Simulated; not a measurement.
# SrLi2SnS4: where the electrons are, part 2 of 2

For SrLi2SnS4 at its listed geometry, this session asks how the density differs from that of free atoms, which states sit where, how charge passes between sublattices, how the density follows a moved atom and how compression changes the bonding charge.

DFT LDA, scalar-relativistic, plane waves, PAW.

## 7. Moving Sr3 by 0.15 Å

The shift is (-0.096, 0.072, -0.090) Å; all periodic copies of the atom move with it.

input.yaml reads:

```yaml
crystal:
  lattice:
    - [-3.3295, 3.3295, 3.959]
    - [3.3295, -3.3295, 3.959]
    - [3.3295, 3.3295, -3.959]
  atoms:
    - { symbol: Li, position: [0.25, 0.75, 0.5] }
    - { symbol: Li, position: [0.75, 0.25, 0.5] }
    - { symbol: Sr, position: [0.4993587416, 0.4741773396, -0.0036715739] }
    - { symbol: Sn, position: [0.0, 0.0, 0.0] }
    - { symbol: S, position: [0.03526, 0.03526, 0.4132] }
    - { symbol: S, position: [0.96474, 0.37794, 0.0] }
    - { symbol: S, position: [0.62206, 0.62206, 0.5868] }
    - { symbol: S, position: [0.37794, 0.96474, 0.0] }
basis:
  ecutwfc: 420
  fft_grid_basis: typed
kpoints:
  mp_grid: { grid: [6, 6, 6] }
hamiltonian:
  xc: lda
  pseudopotentials: { kind: paw }
scf:
  occupations: { method: gaussian, width: 0.05 }
output:
  forces: true
  stress: true
  eigenvalues: true
  bader: true
  write_density: true
  volumetric_format: npy
```

On the command line:

```bash
dft run input.yaml --threads 2 --pin off --max-ram 4096MiB --backend cpu --events-out ev --progress --plain --runs-dir out
```

Standard output, cut to the lines that bear on the results:

```text
Warning: RAYON_NUM_THREADS=2 ignored (pool sized by the plan → 2); use --threads N
[...]
Pseudopotentials: kind: paw
Pseudopotential: Li, paw, valence charge 3, recommended cutoff 420 eV (normal), Li.paw
Pseudopotential: Sr, paw, valence charge 10, recommended cutoff 420 eV (normal), Sr.paw
Pseudopotential: Sn, paw, valence charge 14, recommended cutoff 420 eV (normal), Sn.paw
Pseudopotential: S, paw, valence charge 6, recommended cutoff 420 eV (normal), S.paw
Functional definition: SPW92
[...]
Crystal: 8 atoms, lattice volume = 175.551 Å³
Basis set: ecut = 420 eV, 3445 PW (Γ)
Bands: 35, of which v1, the nominal top of the filled ones, is band 27 counted from 1 (26 counted from 0)
Symmetry: 1 space group operations
Space group: P1 (ITA 1), of the structure as read, at distance tolerance 5.6e-5 Å
k-points: 112 of 216 (time reversal used)
[...]
  atom   2  Li    -0.01615118     0.01721866    -0.01309783
  atom   3  Sr     0.23578912    -0.16780340     0.21279150
  atom   4  Sn    -0.02288924     0.01466221    -0.07013580
  atom   5  S      0.10830317     0.14473857    -0.23903807
  atom   6  S      0.12452627    -0.12987921     0.20380696
  atom   7  S     -0.16449577    -0.12740123    -0.23315009
  atom   8  S     -0.24107866     0.23569390     0.15499253
[...]
--- Stress (GPa, compression-positive) ---
       -1.561077       0.010100      -0.020273
        0.010100      -1.561075       0.061844
       -0.020273       0.061844      -1.097616
  P = ⅓ Tr σ = -1.4066 GPa (-14.066 kbar)
--- Band table (eV; the first three rows and the last of 112) ---
[...]
--- Bader charges: 8 sites ---
  site symbol  charge [e]  shift [e]
     0     Li      0.8648     0.0008
     1     Li      0.8648     0.0008
     2     Sr      1.4890     0.0000
     3     Sn      1.4037     0.0026
     4      S     -1.1558     0.0010
     5      S     -1.1571     0.0010
     6      S     -1.1553     0.0010
     7      S     -1.1541     0.0010
  estimated error of the sums over rays = 6.2e-4 e
```

Run time: 1.9 min. Hardware: 2 threads of Arm Neoverse N1, shared host; peak memory 0.73 GiB.

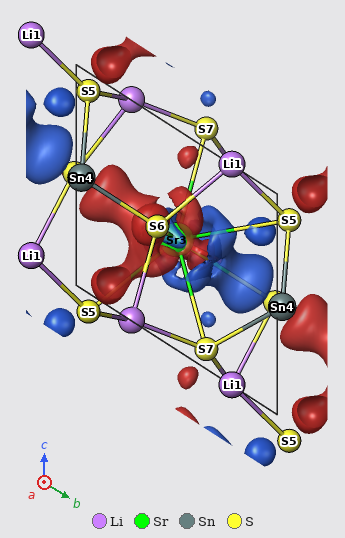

Sr3 was moved by 0.15 Å roughly along [0 −1 0] (arrow, not to scale). Change of the density less the rigid motion of the neutral atom's own density: red surfaces at +0.003 and blue ones at −0.003 e/Å³, in the cell of the calculation (origin moved) seen along the a axis.

Describe the electronic response.

About 0.07 e is rearranged in the cell. The largest gain outside the cores, 0.008 e/Å³, lies 1.0 Å from a S nucleus, and the largest loss, 0.009 e/Å³, 0.9 Å from a S nucleus.

How strongly is the atom pulled back?

The force on it changes by 0.36 eV/Å along the move, against it: a stiffness of about 2.4 eV/Å² for this sublattice shift.

## 8. The cell at 90 % of its volume

Fractional coordinates and the k mesh are kept.

input.yaml reads:

```yaml
crystal:
  lattice:
    - [-3.214596906, 3.214596906, 3.8223724737]
    - [3.214596906, -3.214596906, 3.8223724737]
    - [3.214596906, 3.214596906, -3.8223724737]
  atoms:
    - { symbol: Li, position: [0.25, 0.75, 0.5] }
    - { symbol: Li, position: [0.75, 0.25, 0.5] }
    - { symbol: Sr, position: [0.5, 0.5, 0.0] }
    - { symbol: Sn, position: [0.0, 0.0, 0.0] }
    - { symbol: S, position: [0.03526, 0.03526, 0.4132] }
    - { symbol: S, position: [0.96474, 0.37794, 0.0] }
    - { symbol: S, position: [0.62206, 0.62206, 0.5868] }
    - { symbol: S, position: [0.37794, 0.96474, 0.0] }
basis:
  ecutwfc: 420
  fft_grid_basis: typed
kpoints:
  mp_grid: { grid: [6, 6, 6] }
hamiltonian:
  xc: lda
  pseudopotentials: { kind: paw }
scf:
  occupations: { method: gaussian, width: 0.05 }
output:
  forces: true
  stress: true
  eigenvalues: true
  bader: true
  write_density: true
  volumetric_format: npy
  elf: true
```

On the command line:

```bash
dft run input.yaml --threads 2 --pin off --max-ram 4096MiB --backend cpu --events-out ev --progress --plain --runs-dir out
```

Standard output, cut to the lines that bear on the results:

```text
Warning: RAYON_NUM_THREADS=2 ignored (pool sized by the plan → 2); use --threads N
[...]
[... 6 set-up lines as earlier in the session ...]
[...]
Crystal: 8 atoms, lattice volume = 157.996 Å³
Basis set: ecut = 420 eV, 3077 PW (Γ)
Bands: 35, of which v1, the nominal top of the filled ones, is band 27 counted from 1 (26 counted from 0)
[... 1 set-up line as earlier in the session ...]
Space group: I-42m (ITA 121), of the structure as read, at distance tolerance 5.4e-5 Å
k-points: 30 of 216 (time reversal used)
[...]
  atom   2  Li     0.00000000     0.00000000     0.00000000
  atom   3  Sr    -0.00000000    -0.00000000     0.00000000
  atom   4  Sn     0.00000000     0.00000000     0.00000000
  atom   5  S      0.73885487     0.73885487    -0.73915366
  atom   6  S      0.73885487    -0.73885487     0.73915366
  atom   7  S     -0.73885487    -0.73885487    -0.73915366
  atom   8  S     -0.73885487     0.73885487     0.73915366
[...]
--- Stress (GPa, compression-positive) ---
        5.948550      -0.000000       0.000000
       -0.000000       5.948550      -0.000000
        0.000000      -0.000000       5.056728
  P = ⅓ Tr σ = 5.6513 GPa (56.513 kbar)
--- Band table (eV; the first three rows and the last of 30) ---
[...]
--- Bader charges: 8 sites ---
  site symbol  charge [e]  shift [e]
     0     Li      0.8543     0.0010
     1     Li      0.8543     0.0010
     2     Sr      1.4559     0.0000
     3     Sn      1.4626     0.0071
     4      S     -1.1568     0.0023
     5      S     -1.1568     0.0023
     6      S     -1.1568     0.0023
     7      S     -1.1568     0.0023
  estimated error of the sums over rays = 6.7e-4 e
```

It took 74 s on 2 threads of Arm Neoverse N1, shared host; peak memory 0.45 GiB.

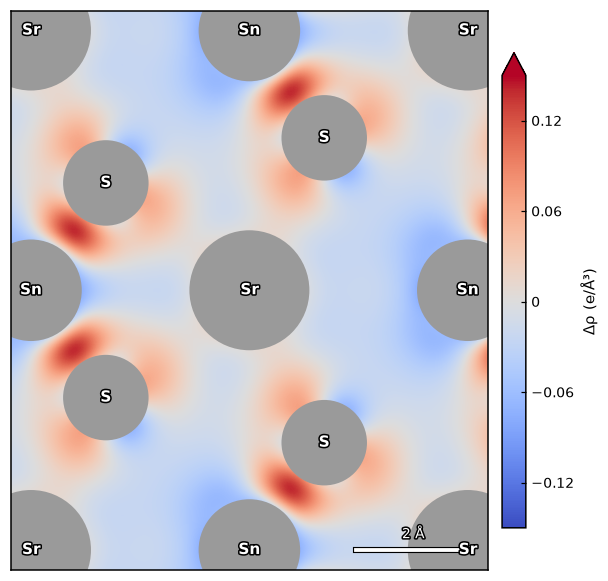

Density of the crystal less the sum of free-atom densities: a map on the (110) plane of the conventional cell, with grey discs over the atomic cores.

Where does charge go when the atoms form this crystal?

S–Sn (2.29 Å): Δρ is +0.12 e/Å³ at the midpoint, with a peak of 0.14 e/Å³ 1.0 Å from S: a build-up of bond charge, the mark of a shared pair.
Li–S (2.38 Å): Δρ is +0.06 e/Å³ at the midpoint.
S–Sr (2.97 Å): Δρ is +0.02 e/Å³ at the midpoint: little charge gathers at the midpoint.
Outside the cores the largest gain is 0.14 e/Å³, 1.0 Å from a S nucleus, and the largest loss 0.07 e/Å³, at the edge of the Sn core regions.
The rearranged charge, half the integral of |Δρ|, is about 0.20 e an atom.
Bader charges: Li +0.85, Sr +1.46, Sn +1.46 and S −1.16 e.

## 9. What came out

What follows sums up all 2 parts.

| quantity | value |
| --- | --- |
| gap on the mesh | 2.46 eV |
| pressure | -1.5 GPa |
| Bader charges | Li +0.86, Sr +1.49, Sn +1.40, S -1.16 e |
| the top of the valence band | S 3p (over 95 %) |
| the bottom of the conduction band | S 3p (55 %) and Sn 5s (35 %) |
| stiffness against the shift of Sr3 | 2.4 eV/Å² |
| at 90 % volume | 5.7 GPa, gap 2.69 eV, Bader Li +0.85, Sr +1.46, Sn +1.46, S -1.16 e |

**Reading.** S–Sn goes from 2.37 to 2.29 Å with the volume, and the deformation density at its midpoint from +0.11 to +0.12 e/Å³.

These are semilocal Kohn-Sham gaps, which aren't the measured quantity. Such gaps usually fall short of the measured ones. Spin-orbit coupling is left out, though the cell holds Sn; it can move the gap.
